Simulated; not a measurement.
# Charge state 0 of H_i (antibonding, by C) in SiC (P6_3mc), part 2 of 2

How does the lattice of SiC (P6_3mc) respond to H_i (antibonding, by C) at charge 0, and which states lie at the filling edge? The model is a cell of 108 host atoms with 1 H put in.

Plane-wave PAW DFT, r2SCAN; relaxation and single points of a defect supercell.

So far. Step 2 (Geometry, r2SCAN): Among the bonds that opened: Si51–C59 1.92 to 2.86 Å.

### Step 3. Single point on the relaxed structure

Level of this step: plane-wave PAW DFT, r2SCAN; single point of a neutral defect supercell on the structure relaxed with r2SCAN; PAW set soft_1.

The relaxed structure is kept and the sampling changed to a 2×2×2 shifted mesh. This run also reports how far each state near the gap is spread, and the spin density at the nuclei.

The sampling is now a 2×2×2 shifted mesh.

q0_M1.point/input.yaml reads:

```yaml
crystal:
  checkpoint: "../q0_M1.relax.run"
  host: checkpoint
basis:
  ecutwfc: 500
  xc_grid: 2
hamiltonian:
  xc: r2scan
  pseudopotentials: { kind: paw, paw: { folder: soft_1 } }
kpoints:
  mp_grid: { grid: [2, 2, 2], shift: [0.5, 0.5, 0.5] }
magnetization:
  spin_polarized: true
  initial_magnetization: 1
  spin_locking: { lock_magnetization: hard }
scf:
  occupations: { method: fermi_dirac, width: 0.01 }
  max_iter: 80
output:
  forces: true
  eigenvalues: true
  charged_corrections:
    epsilon: [7.09, 7.09, 7.35]
    static_epsilon: [10.43, 10.43, 10.95]
    defect_position: [0.490717, 0.509283, 0.565909]
  eigenstates: { localisation: true }
  populations: true
  efg: {}
checkpoint:
  read: "../q0_M1.relax.run"
  write: "../q0_M1.point.run"
  compress: false
  write_wavefunctions: false
  write_every: 100000
```

Run with:

```sh
$ dft run input.yaml --threads 8 --pin off --max-ram 15073MiB --backend cpu --events-out ev --progress --plain --runs-dir out
```

Numbers of over 12 decimals in the logs are rounded to 6 here.

The log of the run:

```text
[...]
crystal.checkpoint: the structure is that of <dir>, a `relax` run, at its step 18: its result, under r2scan at a charge of 0 e; 109 atoms read, 0 with a starting moment; crystal.structure_sha256 for this input is
[...]
Crystal: 109 atoms, lattice volume = 1167.076 Å³
Basis set: ecut = 500 eV, 29623 PW (Γ), exchange–correlation on 144×144×240 points (8 copies of the dense FFT grid, shifted against one another)
Bands: 326, of which v1, the nominal top of the filled ones, is band 217 counted from 1 (216 counted from 0)
Symmetry: 1 space group operations
[...]
k-points: 4 of 8 (time reversal used)
[...]
Stability of the state it starts from, as read at its close in the collinear treatment: not read, because the mixer in use, unlike msr1, does not test its closes by its own steps (another_mixer); its run was given moments
Starting moments: Σ|m| = 1 μB on 109 of 109 sites; this step starts from the density that it was given
[...]
SCF iter  11: F=-48143.631608 eV  HF=-48143.631608 eV  |F-HF|=1.31e-10  |Δ(HF+E_count)|=   3.27e-9  Δρ=3.02e-7 (↑3.02e-7 ↓2.95e-7)  dr2=2.80e-9  dr2_τ=1.64e-11  dr2_m=5.65e-11  M=1.000 μB ∫|m|=1.146 μB  ethr=2.36e-12  ⟨swp⟩=3.0  Hψ=5605  notcnv=0
SCF 1 converged in 11 iterations: F = -48143.631608 eV  dr2 = 2.80e-9
[...]
this state was not tested for a lower state beside it, because the mixer in use, unlike msr1, does not test its closes by its own steps (another_mixer; see scf.mixing.algorithm and scf.lower_state_search)
SCF converged after 11 iterations
Magnetization: 1.0000 μB (217.0000 up, 216.0000 down)
Absolute magnetization: 1.1498 μB (∫|ρ↑−ρ↓|, with the PAW one-centre terms)
[...]
Per-site moments (μB) at R_I (Å): [(0.00138765, 0.786406), (0.000161445, 0.784943), (0.00344613, 0.785159), [... 106 left out ...]
Free energy (F): -48143.631608 eV
[...]
Internal energy: -48143.631608 eV  (E = F + TS)
E sigma→0 (E₀):  -48143.631608 eV
Fermi energy:    10.907985 (↑ 10.998490, ↓ 10.059174) eV
[...]
--- Forces (eV/Å), atoms counted from 1 ---
  atom   1  Si     0.02194122    -0.01210990     0.03998054
  atom   2  Si    -0.03713416     0.01225657     0.02503170
  [... 12 atoms left out ...]
  atom  15  Si     0.05370604    -0.00404257     0.04509262
  [... 7 atoms left out ...]
  atom  23  C     -0.03349558     0.01696343    -0.02034029
  [... 27 atoms left out ...]
  atom  51  Si     0.02628802    -0.00854019     0.08137829
  [... 1 atom left out ...]
  atom  53  Si     0.05167351    -0.00289634     0.01315066
  [... 3 atoms left out ...]
  atom  57  C     -0.05319389     0.02849474    -0.04270771
  [... 1 atom left out ...]
  atom  59  C     -0.04071470     0.02353923    -0.04710271
  [... 3 atoms left out ...]
  atom  63  Si     0.03218698    -0.04655548     0.04283545
  [... 7 atoms left out ...]
  atom  71  C     -0.03120972     0.01762997    -0.02062657
  [... 29 atoms left out ...]
  atom 101  Si     0.02787411    -0.04193026     0.01836320
  [... 7 atoms left out ...]
  atom 109  H     -0.00648634     0.00306024    -0.02247343
  max |Σ_I F_I| component: 3.79e-2 eV/Å
--- PAW observables at the nuclei: V_zz in 10²¹ V/m², potentials from the cell's mean, atoms counted from 1 ---
  [... 28 lines on atoms farther from the defect left out ...]
  atom  15  Si V_zz =    -0.392541   η = 0.8576   by run symmetry: allowed
            electrostatic potential = -1360.592137 V   contact ρ = 12850.893894 e/Å³   contact ρ_s (e/Å³): all electrons +0.064198, valence +0.062411
  [... 14 lines on atoms farther from the defect left out ...]
  atom  23  C  V_zz =    +0.113881   η = 0.8429   by run symmetry: allowed
[...]
atom  51  Si V_zz =    +3.496688   η = 0.0100   by run symmetry: allowed
[...]
atom  53  Si V_zz =    -0.596588   η = 0.7334   by run symmetry: allowed
[...]
atom  57  C  V_zz =    +0.679062   η = 0.1797   by run symmetry: allowed
[...]
atom  59  C  V_zz =    +1.739526   η = 0.0118   by run symmetry: allowed
[...]
atom  63  Si V_zz =    -0.397640   η = 0.8489   by run symmetry: allowed
[...]
atom  71  C  V_zz =    +0.115552   η = 0.8421   by run symmetry: allowed
[...]
atom 101  Si V_zz =    -0.601673   η = 0.7427   by run symmetry: allowed
[...]
atom 109  H  V_zz =    +3.641316   η = 0.0008   by run symmetry: allowed
[...]
--- Band table (eV; the first three rows and the last of 8) ---
[...]
[... further k-points left out ...]
--- Löwdin populations: 109 sites ---
  site symbol       q [e]    m [muB]
     0     Si      2.9621     0.0054
     1     Si      2.9586     0.0004
  [... 12 atoms left out ...]
    14     Si      2.9710     0.0130
  [... 7 atoms left out ...]
    22      C      4.9447     0.0019
  [... 27 atoms left out ...]
    50     Si      3.1401     0.4366
  [... 1 atom left out ...]
    52     Si      2.9573     0.0032
  [... 3 atoms left out ...]
    56      C      4.9424     0.0132
  [... 1 atom left out ...]
    58      C      4.8631     0.0377
  [... 3 atoms left out ...]
    62     Si      2.9709     0.0130
  [... 7 atoms left out ...]
    70      C      4.9447     0.0019
  [... 29 atoms left out ...]
   100     Si      2.9573     0.0032
  [... 7 atoms left out ...]
   108      H      0.8672    -0.0043
  spilling = 0.010143 (of n_electrons = 433.000000)
```

Elapsed: 4.1 min, on 8 threads of Arm Neoverse V2, shared host; peak memory 11 GiB; 32 min of CPU time.

In the SCF lines HF is the Harris–Foulkes energy and dr2 the Hartree energy of the density residual, in eV; the loop may stop once dr2 is under the threshold and the program's other checks hold. Hψ counts applications of the Hamiltonian.

Under r2SCAN at a 2×2×2 shifted mesh the largest force component on this structure is 0.10 eV/Å, so it isn't at rest in these settings.

From eigenstates.tsv, first k-point; energies on the run's zero. The participation number counts the atoms that a state is spread over, of 109; bands count from 0.

| spin | band | energy (eV) | occupation | participation | largest share on | share |
| --- | --- | --- | --- | --- | --- | --- |
| down | 210 | 8.108 | 1.00 | 76.7 | C84 | 0.02 |
| down | 211 | 8.247 | 1.00 | 71.9 | C20 | 0.03 |
| down | 212 | 8.341 | 1.00 | 75.6 | C106 | 0.02 |
| down | 213 | 8.379 | 1.00 | 73.7 | C46 | 0.03 |
| down | 214 | 8.449 | 1.00 | 82.3 | C79 | 0.02 |
| down | 215 | 8.581 | 1.00 | 80.7 | C34 | 0.02 |
| down | 216 | 11.390 | 0.00 | 31.6 | Si51 | 0.14 |
| down | 217 | 11.720 | 0.00 | 94.1 | Si40 | 0.02 |
| down | 218 | 11.852 | 0.00 | 67.7 | Si64 | 0.03 |
| down | 219 | 12.001 | 0.00 | 93.6 | Si75 | 0.02 |
| down | 220 | 12.175 | 0.00 | 91.1 | Si51 | 0.02 |
| up | 211 | 8.239 | 1.00 | 71.9 | C20 | 0.03 |
| up | 212 | 8.334 | 1.00 | 76.0 | C106 | 0.02 |
| up | 213 | 8.371 | 1.00 | 73.7 | C46 | 0.03 |
| up | 214 | 8.441 | 1.00 | 82.9 | C79 | 0.02 |
| up | 215 | 8.573 | 1.00 | 80.3 | C34 | 0.02 |
| up | 216 | 10.492 | 1.00 | 13.0 | Si51 | 0.24 |
| up | 217 | 11.710 | 0.00 | 95.7 | Si40 | 0.02 |
| up | 218 | 11.804 | 0.00 | 68.2 | Si16 | 0.03 |
| up | 219 | 11.987 | 0.00 | 95.6 | Si75 | 0.02 |
| up | 220 | 12.109 | 0.00 | 77.3 | Si75 | 0.02 |
| up | 221 | 12.386 | 0.00 | 100.5 | Si17 | 0.02 |

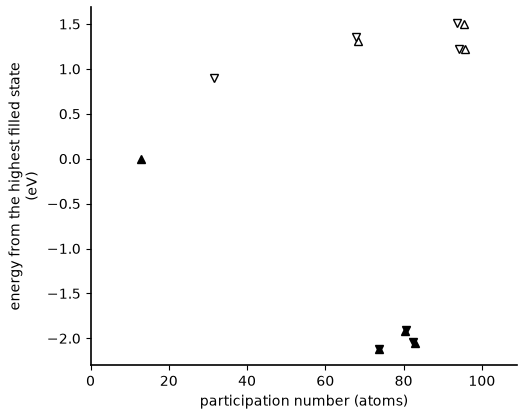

States next to the filling edge at the first k-point: energy against spread. Filled marks are occupied, open marks empty; triangles up and down are the spins.

Under r2SCAN at the first k-point of a 2×2×2 shifted mesh, the highest filled state is spin up, spread over 13 of 109 atoms, and the lowest empty one, 0.90 eV above it, is spin down, spread over 32 of 109 atoms.

Valence electrons by atom (Löwdin), nearest atoms first, with the excess over far atoms of the same element, which can also hold differences between inequivalent host sites (the log counts sites from 0):

```csv
atom,distance from the centre (Å),electrons,excess
H109,1.11,0.867,-
C59,1.23,4.863,-0.088
Si53,1.93,2.957,-0.011
Si101,1.93,2.957,-0.011
C71,2.31,4.945,-0.007
C23,2.31,4.945,-0.007
C57,2.36,4.942,-0.009
Si51,2.43,3.140,0.171
```

The largest moments in the atoms' spheres: Si51 0.07, C67 0.01, C31 0.01, C43 0.01, C91 0.01, C55 0.01 μB.

Contact couplings A = (2/3) μ0 ge μB gN μN ρs / (2S h), for each element's most abundant magnetic isotope:

```csv
atom,isotope,distance from the centre (Å),contact spin density (e/Å³),A (MHz)
Si51,29Si,2.43,1.49,-196.0
C59,13C,1.23,0.260,43.3
C93,13C,3.38,0.138,23.0
C45,13C,3.38,0.138,22.9
C57,13C,2.36,0.132,22.0
C31,13C,6.37,0.131,21.7
C43,13C,6.37,0.130,21.7
C67,13C,5.39,0.128,21.3
Si37,29Si,4.84,0.160,-21.1
Si85,29Si,4.84,0.159,-21.0
```

From the caveats of place-levels on the r2SCAN run of this state at a 2×2×2 shifted mesh, each cut to its opening words:

- charge 0 (1 μB): flagged: stability check not made

### Step 4. Results

* charge: 0
* total moment: 1.00 μB, locked in the input
* energy gained in the first finished relaxation of this state as set up: 4.24 eV, from the start as set up
* largest displacement from the places given at the start: 1.12 Å
* neighbours of H109: C 1.09, Si 1.77, Si 2.38, Si 2.38, Si 2.39, C 2.56, C 2.58, C 2.59 Å
* highest filled state at the first k-point: spin up, spread over 13 of 109 atoms
* lowest empty state at the first k-point: 0.90 eV above it, spin down, spread over 32 of 109 atoms
* largest contact hyperfine coupling: -196 MHz (29Si, Si51)

In words: At charge 0 the cell relaxes by 4.24 eV from its start (a figure that depends in part on that start) in its first finished relaxation; after the last one (r2SCAN) atoms stand up to 1.12 Å from the places given at the start; at the first k-point the highest filled state is spread over 13 of 109 atoms and the lowest empty one lies 0.90 eV above it. place-levels (r2SCAN) holds charge 0 at 1 μB, and puts (+1/0) at 1.67 eV and (0/−1) at 2.27 eV above the valence top, with a gap of 2.37 eV. The energy fell by 4.242 eV from the randomly displaced start; against the sites as typed, H109 ends farthest off, by 1.12 Å. H109 ends 1.11 Å from where it was put, so the defect's name tells the start alone. What this leaves open: r2SCAN makes the gap too small and tends to spread out bound carriers; force components of up to 0.10 eV/Å remain in a run at the final settings.

[Logs are printed without paths, hosts, clocks, repeated set-up lines and the standing remarks that a program may print on its own settings, such as how far it seeks lower states.]

[Hosts, paths, dates, database ids (printed as entryN), source tags and the programs' standing remarks are cut or masked in the printed files.]

[A defect's name tells the site on which it was built; relaxed atoms can leave that site.]

[For some hosts the program warned that the k-mesh of the response run may be too coarse for force constants and the static dielectric constant; such warnings are not shown here.]
